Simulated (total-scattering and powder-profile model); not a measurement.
# How small crystallites broaden the lines of InP₃

InP₃ (space group R3̄m, No. 166); a = 7.449 Å and c = 9.885 Å. The lines were simulated for X-rays of 0.3542 Å with everything equal but the crystallites: large ones, ones of 20 nm and 12 nm, and ones with a microstrain of 0.2 %. The left panel shows the shape that the simulation gives one line, without its neighbours; the right one shows the widths of all lines.

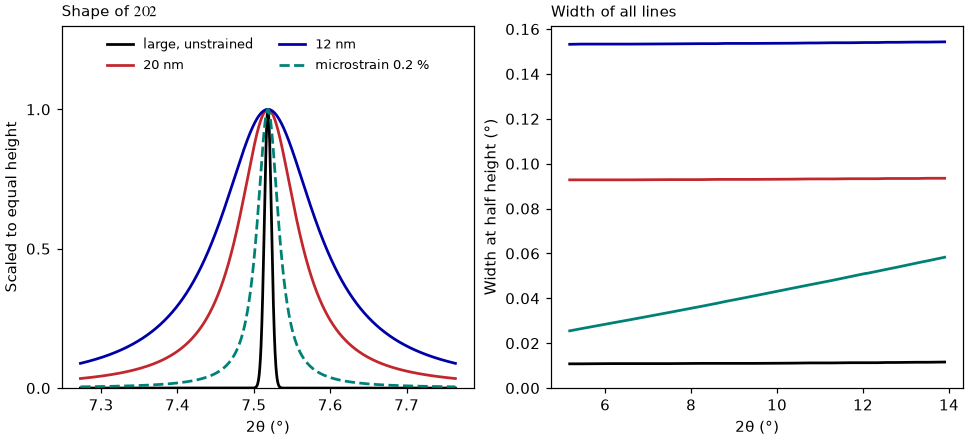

(202) at 7.5° is 0.011° wide for large, unstrained crystallites, which is the instrument's share, and 0.153° for crystallites of 12 nm. Scherrer's formula D = 0.9λ/(β cos θ), with the difference of 0.143° as β, gives 12.8 nm, close to the 12 nm put in. Microstrain, a spread of the lattice constants, broadens lines by 4ε tan θ and so acts most at high angles (0.025° to 0.058° wide over this range at 0.2 %), while the size broadens them by 1/cos θ, nearly evenly at low angles. That difference tells the two apart.
